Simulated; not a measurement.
# Preparing BiBrO (P4/nmm) as a host crystal, part 2 of 3

Aim: the runs on the perfect crystal BiBrO (P4/nmm) that a defect calculation needs first.

Plane-wave PAW DFT, LDA; relaxation of the host's cell and atoms (the session's first sound run).

So far: Set-up; Host cell relaxation; Primitive cell on a dense mesh.

**4. Self-consistent run**

This step: plane-wave PAW DFT, LDA; single point of the defect-free supercell, a test of its k-points.

System of this step: BiBrO (P4/nmm). The cell holds 48 atoms: 16 Bi, 16 Br and 16 O. Its edges and angles: a = 10.981 Å, b = 10.981 Å, c = 7.894 Å, α = 90.0°, β = 90.0°, γ = 90.0°.

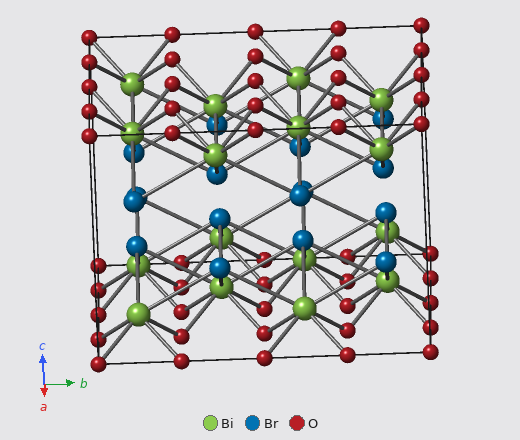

The cell of this step (bismuth green, bromine blue, oxygen red). Bonds to atoms that aren't drawn are left out. Some periodic images of atoms are drawn too.

File pristine.sampling/input.yaml:

```yaml
crystal:
  lattice:
    - [7.7648960462, 7.7648960462, 0.0]
    - [-7.7648960462, 7.7648960462, 0.0]
    - [0.0, 0.0, 7.894239163]
  atoms:
    - { symbol: Bi, position: [0.125, 0.125, 0.8425634411] }
    - { symbol: Bi, position: [0.375, 0.375, 0.8425634411] }
    - { symbol: Bi, position: [0.125, 0.375, 0.1574365589] }
    - { symbol: Bi, position: [0.375, 0.125, 0.1574365589] }
    - { symbol: Br, position: [0.125, 0.375, 0.6519143899] }
    - { symbol: Br, position: [0.375, 0.125, 0.6519143899] }
    - { symbol: Br, position: [0.125, 0.125, 0.3480856101] }
    - { symbol: Br, position: [0.375, 0.375, 0.3480856101] }
    - { symbol: O, position: [0.0, 0.0, 0.0] }
    - { symbol: O, position: [0.25, 0.25, 0.0] }
    - { symbol: O, position: [0.0, 0.25, 0.0] }
    - { symbol: O, position: [0.25, 0.0, 0.0] }
    - { symbol: Bi, position: [0.125, 0.625, 0.8425634411] }
    - { symbol: Bi, position: [0.375, 0.875, 0.8425634411] }
    - { symbol: Bi, position: [0.125, 0.875, 0.1574365589] }
    - { symbol: Bi, position: [0.375, 0.625, 0.1574365589] }
    - { symbol: Br, position: [0.125, 0.875, 0.6519143899] }
    - { symbol: Br, position: [0.375, 0.625, 0.6519143899] }
    - { symbol: Br, position: [0.125, 0.625, 0.3480856101] }
    - { symbol: Br, position: [0.375, 0.875, 0.3480856101] }
    - { symbol: O, position: [0.0, 0.5, 0.0] }
    - { symbol: O, position: [0.25, 0.75, 0.0] }
    - { symbol: O, position: [0.0, 0.75, 0.0] }
    - { symbol: O, position: [0.25, 0.5, 0.0] }
    - { symbol: Bi, position: [0.625, 0.125, 0.8425634411] }
    - { symbol: Bi, position: [0.875, 0.375, 0.8425634411] }
    - { symbol: Bi, position: [0.625, 0.375, 0.1574365589] }
    - { symbol: Bi, position: [0.875, 0.125, 0.1574365589] }
    - { symbol: Br, position: [0.625, 0.375, 0.6519143899] }
    - { symbol: Br, position: [0.875, 0.125, 0.6519143899] }
    - { symbol: Br, position: [0.625, 0.125, 0.3480856101] }
    - { symbol: Br, position: [0.875, 0.375, 0.3480856101] }
    - { symbol: O, position: [0.5, 0.0, 0.0] }
    - { symbol: O, position: [0.75, 0.25, 0.0] }
    - { symbol: O, position: [0.5, 0.25, 0.0] }
    - { symbol: O, position: [0.75, 0.0, 0.0] }
    - { symbol: Bi, position: [0.625, 0.625, 0.8425634411] }
    - { symbol: Bi, position: [0.875, 0.875, 0.8425634411] }
    - { symbol: Bi, position: [0.625, 0.875, 0.1574365589] }
    - { symbol: Bi, position: [0.875, 0.625, 0.1574365589] }
    - { symbol: Br, position: [0.625, 0.875, 0.6519143899] }
    - { symbol: Br, position: [0.875, 0.625, 0.6519143899] }
    - { symbol: Br, position: [0.625, 0.625, 0.3480856101] }
    - { symbol: Br, position: [0.875, 0.875, 0.3480856101] }
    - { symbol: O, position: [0.5, 0.5, 0.0] }
    - { symbol: O, position: [0.75, 0.75, 0.0] }
    - { symbol: O, position: [0.5, 0.75, 0.0] }
    - { symbol: O, position: [0.75, 0.5, 0.0] }
basis:
  ecutwfc: 420
  xc_grid: 2
hamiltonian:
  xc: lda
kpoints:
  mp_grid: { grid: [1, 1, 1] }
scf:
  occupations: { method: fermi_dirac, width: 0.01 }
  max_iter: 80
```

Command:

```
dft run input.yaml --threads 4 --pin off --max-ram 7536MiB --backend cpu --events-out ev --progress --plain --runs-dir out
```

Numbers of over 12 decimals in the logs are rounded to 6 here.

Log:

```text
[...]
Crystal: 48 atoms, lattice volume = 951.944 Å³
Basis set: ecut = 420 eV, 18555 PW (Γ), exchange–correlation on 150×150×108 points (8 copies of the dense FFT grid, shifted against one another)
Bands: 272, of which v1, the nominal top of the filled ones, is band 224 counted from 1 (223 counted from 0)
Symmetry: 128 space group operations
[...]
k-points: 1
[...]
SCF iter   1: F=—  HF=-245373.924414 eV  |F-HF|=—  |Δ(HF+E_count)|=         —  Δρ=9.10e-3  dr2=6.30e-1  ethr=1.77e-3  ⟨swp⟩=7.0  Hψ=1231  notcnv=0
[...]
SCF iter   6: F=-245373.754648 eV  HF=-245373.754648 eV  |F-HF|=1.98e-7  |Δ(HF+E_count)|=   1.49e-6  Δρ=4.70e-6  dr2=3.61e-7  ethr=2.12e-10  ⟨swp⟩=2.0  Hψ=832  notcnv=0
SCF 1 converged in 6 iterations: F = -245373.754648 eV  dr2 = 3.61e-7
[...]
SCF converged after 6 iterations
Free energy (F): -245373.754648 eV
[...]
Internal energy: -245373.754648 eV  (E = F + TS)
E sigma→0 (E₀):  -245373.754648 eV
Fermi energy:    9.053533 eV
[...]
```

Elapsed: 2.1 s, on 4 threads of Intel Xeon 6975P-C (Granite Rapids), shared host; peak memory 1.1 GiB; 7.2 s of CPU time.

This step gave:

```
energy over dense mesh : 0.03587 eV/atom
```

**5. Defect free supercell relaxed from its symmetric sites**

This cell, the one that will hold the defects, is built from the relaxed host. Its coarser k-points can move the atoms a little, so it is relaxed from the symmetric sites, as the reference for the test of stability.

This step: plane-wave PAW DFT, LDA; relaxation of the defect-free supercell from its symmetric sites.

pristine.symmetric/input.yaml, as its differences from pristine.sampling/input.yaml of step 4:

```diff
@@ -64 +64,12 @@
   max_iter: 80
+output:
+  forces: true
+relax:
+  f_tol: 0.01
+  max_steps: 60
+  escape_saddle: false
+checkpoint:
+  write: "../pristine.symmetric.run"
+  compress: false
+  write_wavefunctions: false
+  write_every: 100000
```

Log:

```text
[...]
Crystal: 48 atoms, lattice volume = 951.944 Å³
Basis set: ecut = 420 eV, 18555 PW (Γ), exchange–correlation on 150×150×108 points (8 copies of the dense FFT grid, shifted against one another)
Bands: 272, of which v1, the nominal top of the filled ones, is band 224 counted from 1 (223 counted from 0)
Symmetry: 128 space group operations
[...]
k-points: 1
[...]
SCF iter   1: F=—  HF=-245373.924413 eV  |F-HF|=—  |Δ(HF+E_count)|=         —  Δρ=9.10e-3  dr2=6.30e-1  ethr=1.77e-3  ⟨swp⟩=7.0  Hψ=1231  notcnv=0
[...]
SCF iter   6: F=-245373.754648 eV  HF=-245373.754648 eV  |F-HF|=1.85e-7  |Δ(HF+E_count)|=   1.48e-6  Δρ=4.72e-6  dr2=3.46e-7  ethr=5.58e-10  ⟨swp⟩=5.0  Hψ=981  notcnv=0
SCF 1 converged in 6 iterations: F = -245373.754648 eV  dr2 = 3.46e-7
[...]
relax step   1: F+E_penalty+E_count = -245373.75464813 eV  Δ(F+E_penalty+E_count) = +0.000e0 eV  max|allowed force component| = 1.959e-1 eV/Å  Δτ_max = 0.0000 Å  (6 SCF iters, dr2 threshold 2.50e-6 eV, accepted)
[...]
relax step   2: F+E_penalty+E_count = -245373.76038671 eV  Δ(F+E_penalty+E_count) = -5.739e-3 eV  max|allowed force component| = 2.552e-1 eV/Å  Δτ_max = 0.0404 Å  (6 SCF iters, dr2 threshold 2.40e-6 eV, accepted)
relax step   3: F+E_penalty+E_count = -245373.79352346 eV  Δ(F+E_penalty+E_count) = -3.314e-2 eV  max|allowed force component| = 9.917e-3 eV/Å  Δτ_max = 0.0152 Å  (6 SCF iters, dr2 threshold 4.07e-6 eV, accepted)
[...]
SCF iter   6: F=-245373.793523 eV  HF=-245373.793523 eV  |F-HF|=1.16e-10  |Δ(HF+E_count)|=  5.82e-11  Δρ=8.02e-10  dr2=2.58e-15  ethr=1.00e-12  ⟨swp⟩=2.0  Hψ=509  notcnv=0
SCF 4 converged in 6 iterations: F = -245373.793523 eV  dr2 = 2.58e-15
relax step   4: F+E_penalty+E_count = -245373.79352346 eV  Δ(F+E_penalty+E_count) = -1.164e-9 eV  max|allowed force component| = 9.897e-3 eV/Å  Δτ_max = 0.0000 Å  (6 SCF iters, accepted)
SCF converged after 6 iterations
Free energy (F): -245373.793523 eV
[...]
Internal energy: -245373.793523 eV  (E = F + TS)
E sigma→0 (E₀):  -245373.793523 eV
Fermi energy:    9.040724 eV
[...]
--- Forces (eV/Å), atoms counted from 1 ---
  atom   1  Bi    -0.00000000    -0.00000000    -0.00989714
  atom   2  Bi    -0.00000000     0.00000000    -0.00989714
  atom   3  Bi    -0.00000000     0.00000000     0.00989714
  atom   4  Bi    -0.00000000     0.00000000     0.00989714
  atom   5  Br    -0.00000000     0.00000000    -0.00302446
  atom   6  Br     0.00000000    -0.00000000    -0.00302446
  atom   7  Br    -0.00000000     0.00000000     0.00302446
  atom   8  Br    -0.00000000     0.00000000     0.00302446
  atom   9  O     -0.00000000    -0.00000000     0.00000000
  atom  10  O     -0.00000000     0.00000000    -0.00000000
  atom  11  O     -0.00000000    -0.00000000     0.00000000
  atom  12  O     -0.00000000    -0.00000000     0.00000000
  atom  13  Bi    -0.00000000    -0.00000000    -0.00989714
  atom  14  Bi    -0.00000000     0.00000000    -0.00989714
  atom  15  Bi     0.00000000     0.00000000     0.00989714
  atom  16  Bi    -0.00000000     0.00000000     0.00989714
  atom  17  Br     0.00000000    -0.00000000    -0.00302446
  atom  18  Br    -0.00000000    -0.00000000    -0.00302446
  atom  19  Br    -0.00000000     0.00000000     0.00302446
  atom  20  Br    -0.00000000     0.00000000     0.00302446
  atom  21  O     -0.00000000    -0.00000000     0.00000000
  atom  22  O     -0.00000000     0.00000000    -0.00000000
  atom  23  O     -0.00000000     0.00000000    -0.00000000
  atom  24  O     -0.00000000     0.00000000     0.00000000
  atom  25  Bi    -0.00000000    -0.00000000    -0.00989714
  atom  26  Bi    -0.00000000     0.00000000    -0.00989714
  atom  27  Bi    -0.00000000    -0.00000000     0.00989714
  atom  28  Bi    -0.00000000     0.00000000     0.00989714
  atom  29  Br     0.00000000     0.00000000    -0.00302446
  atom  30  Br    -0.00000000     0.00000000    -0.00302446
  atom  31  Br    -0.00000000     0.00000000     0.00302446
  atom  32  Br    -0.00000000     0.00000000     0.00302446
  atom  33  O     -0.00000000     0.00000000    -0.00000000
  atom  34  O     -0.00000000    -0.00000000     0.00000000
  atom  35  O     -0.00000000     0.00000000    -0.00000000
  atom  36  O     -0.00000000    -0.00000000    -0.00000000
  atom  37  Bi    -0.00000000    -0.00000000    -0.00989714
  atom  38  Bi    -0.00000000     0.00000000    -0.00989714
  atom  39  Bi    -0.00000000     0.00000000     0.00989714
  atom  40  Bi    -0.00000000     0.00000000     0.00989714
  atom  41  Br     0.00000000     0.00000000    -0.00302446
  atom  42  Br     0.00000000     0.00000000    -0.00302446
  atom  43  Br     0.00000000     0.00000000     0.00302446
  atom  44  Br     0.00000000     0.00000000     0.00302446
  atom  45  O     -0.00000000     0.00000000    -0.00000000
  atom  46  O     -0.00000000    -0.00000000     0.00000000
  atom  47  O     -0.00000000     0.00000000     0.00000000
  atom  48  O     -0.00000000    -0.00000000     0.00000000
  max |Σ_I F_I| component: 1.30e-17 eV/Å
--- Relaxed structure (4 steps of the walk, 4 accepted, 0 SCFs on fresh bases) ---
  F+E_penalty+E_count = -245373.79352346 eV   max|allowed force component| = 9.897e-3 eV/Å
  atoms:
    - { symbol: Bi, position: [0.125, 0.125, 0.843465] }
    - { symbol: Bi, position: [0.375, 0.375, 0.843465] }
    - { symbol: Bi, position: [0.125, 0.375, 0.156535] }
    - { symbol: Bi, position: [0.375, 0.125, 0.156535] }
    - { symbol: Br, position: [0.125, 0.375, 0.648725] }
    - { symbol: Br, position: [0.375, 0.125, 0.648725] }
    - { symbol: Br, position: [0.125, 0.125, 0.351275] }
    - { symbol: Br, position: [0.375, 0.375, 0.351275] }
    - { symbol: O, position: [0, 0, 0] }
    - { symbol: O, position: [0.25, 0.25, 0] }
    - { symbol: O, position: [0.0, 0.25, 0] }
    - { symbol: O, position: [0.25, 0.0, 0] }
    - { symbol: Bi, position: [0.125000, 0.625, 0.843465] }
    - { symbol: Bi, position: [0.375, 0.875, 0.843465] }
    - { symbol: Bi, position: [0.125, 0.875, 0.156535] }
    - { symbol: Bi, position: [0.375000, 0.625000, 0.156535] }
    - { symbol: Br, position: [0.125, 0.875, 0.648725] }
    - { symbol: Br, position: [0.375000, 0.625000, 0.648725] }
    - { symbol: Br, position: [0.125000, 0.625, 0.351275] }
    - { symbol: Br, position: [0.375, 0.875, 0.351275] }
    - { symbol: O, position: [0.0, 0.5, 0] }
    - { symbol: O, position: [0.25, 0.75, 0] }
    - { symbol: O, position: [0.0, 0.75, 0] }
    - { symbol: O, position: [0.25, 0.5, 0] }
    - { symbol: Bi, position: [0.625, 0.125000, 0.843465] }
    - { symbol: Bi, position: [0.875, 0.375, 0.843465] }
    - { symbol: Bi, position: [0.625000, 0.375000, 0.156535] }
    - { symbol: Bi, position: [0.875, 0.125, 0.156535] }
    - { symbol: Br, position: [0.625000, 0.375000, 0.648725] }
    - { symbol: Br, position: [0.875, 0.125, 0.648725] }
    - { symbol: Br, position: [0.625, 0.125000, 0.351275] }
    - { symbol: Br, position: [0.875, 0.375, 0.351275] }
    - { symbol: O, position: [0.5, 0.0, 0] }
    - { symbol: O, position: [0.75, 0.25, 0] }
    - { symbol: O, position: [0.5, 0.25, 0] }
    - { symbol: O, position: [0.75, 0.0, 0] }
    - { symbol: Bi, position: [0.625, 0.625, 0.843465] }
    - { symbol: Bi, position: [0.875, 0.875, 0.843465] }
    - { symbol: Bi, position: [0.625, 0.875, 0.156535] }
    - { symbol: Bi, position: [0.875, 0.625, 0.156535] }
    - { symbol: Br, position: [0.625, 0.875, 0.648725] }
    - { symbol: Br, position: [0.875, 0.625, 0.648725] }
    - { symbol: Br, position: [0.625, 0.625, 0.351275] }
    - { symbol: Br, position: [0.875, 0.875, 0.351275] }
    - { symbol: O, position: [0.5, 0.5, 0] }
    - { symbol: O, position: [0.75, 0.75, 0] }
    - { symbol: O, position: [0.5, 0.75, 0] }
    - { symbol: O, position: [0.75, 0.5, 0] }
```

Elapsed: 7.6 s, on 4 threads; peak memory 1.2 GiB; 27 s of CPU time.

Relaxation path:

| step | energy less that of the first step (eV) | largest force component (eV/Å) |
| --- | --- | --- |
| 1 | 0.0000 | 0.1959 |
| 2 | -0.0057 | 0.2552 |
| 3 | -0.0389 | 0.0099 |
| 4 | -0.0389 | 0.0099 |

The run keeps the 128 symmetry operations that it works with, so distortions that break them were not tested.

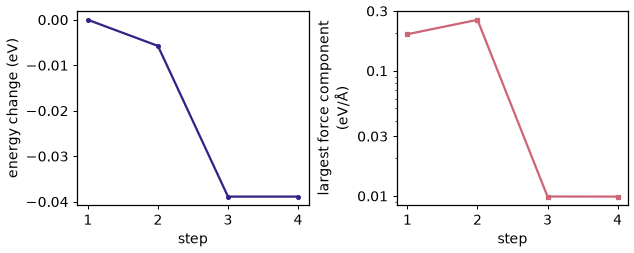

Energy and largest force along the relaxation.

The atoms that moved most (Å):

| atom | dx | dy | dz | length |
| --- | --- | --- | --- | --- |
| Br7 | 0.000 | 0.000 | 0.025 | 0.025 |
| Br8 | 0.000 | 0.000 | 0.025 | 0.025 |
| Br19 | 0.000 | 0.000 | 0.025 | 0.025 |
| Br20 | 0.000 | 0.000 | 0.025 | 0.025 |
| Br31 | 0.000 | 0.000 | 0.025 | 0.025 |
| Br32 | 0.000 | 0.000 | 0.025 | 0.025 |
| Br44 | 0.000 | 0.000 | 0.025 | 0.025 |
| Br43 | 0.000 | 0.000 | 0.025 | 0.025 |

The relaxation ends 0.8 meV an atom lower, with a largest force component of 0.0099 eV/Å.

(Part 2 of 3 ends here.)

[Logs are printed without paths, hosts, clocks, repeated set-up lines and the standing remarks that a program may print on its own settings, such as how far it seeks lower states.]

[Hosts, paths, dates, database ids (printed as entryN), source tags and the programs' standing remarks are cut or masked in the printed files.]

[Runs of the host that timed out are not shown.]

[For some hosts the program warned that the k-mesh of the response run may be too coarse for force constants and the static dielectric constant; such warnings are not always shown.]

[The program warned that the k-mesh of a response run behind this text may be too coarse: force constants, and the static dielectric constant and all else formed from them, are not shown converged.]
